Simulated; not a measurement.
# Optical response of HfSiO₄

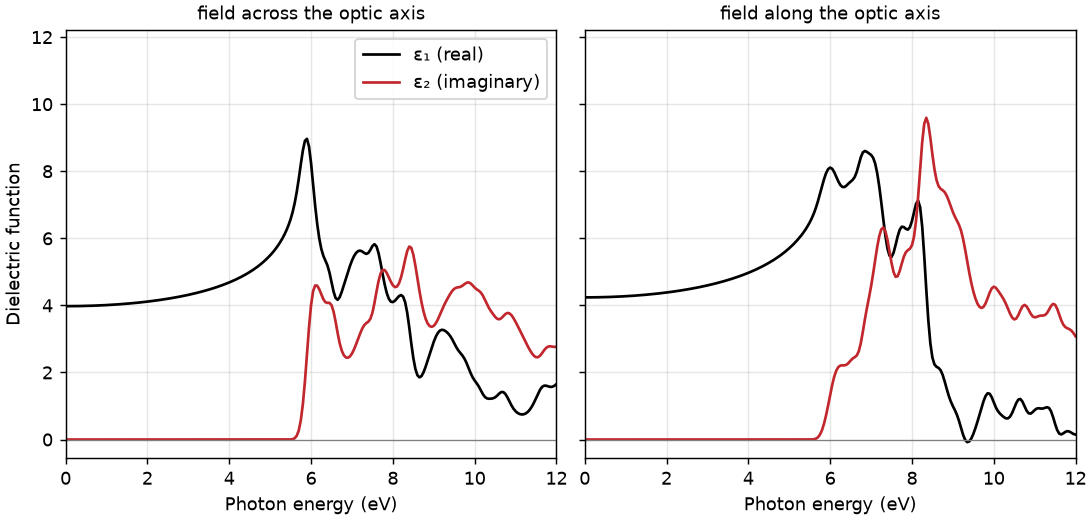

Hafnon (HfSiO₄) in the tetragonal space group I4₁/amd, with a = 6.572 Å and c = 5.963 Å. The program computed the response with PBE, for independent particles, on a mesh of 5 × 5 × 5 k-points, with Gaussian lines of 0.25 eV full width.

With the ions held still, the dielectric constant at zero frequency is 3.98 with the field across the optic axis; its root, 1.99, is the refractive index between the lattice vibrations and the gap. ε₂ is largest at 8.4 eV, where it reaches 5.75, with further clear peaks at 6.1, 7.8 and 9.8 eV. This ε₁ stays positive throughout the range shown. With the field along the optic axis, ε₁ starts from 4.24 (an index of 2.06). ε₂ is largest at 8.3 eV, where it reaches 9.59, with further clear peaks at 7.3 and 10.0 eV. The smallest vertical gap on the mesh is 5.83 eV.

Small bumps, above all near the onset, can be left over from the k-mesh. Excitons are missing, so measured absorption is stronger near its onset. Local fields are left out too. The smallest gap of all, 5.46 eV on the mesh, is indirect; the weak absorption that sets in there needs phonons and is missing here. PBE as a rule gives too small gaps, so direct absorption probably starts at a higher energy in the real crystal. Spin–orbit coupling, sizeable for Hf, isn't included.

Run time: 73 s on 4 threads of Arm Neoverse V2, shared host (SCF and optical response, PBE, HfSiO4, 12 atoms, k-mesh 5×5×5, cutoff 420 eV, dense mesh 5×5×5).
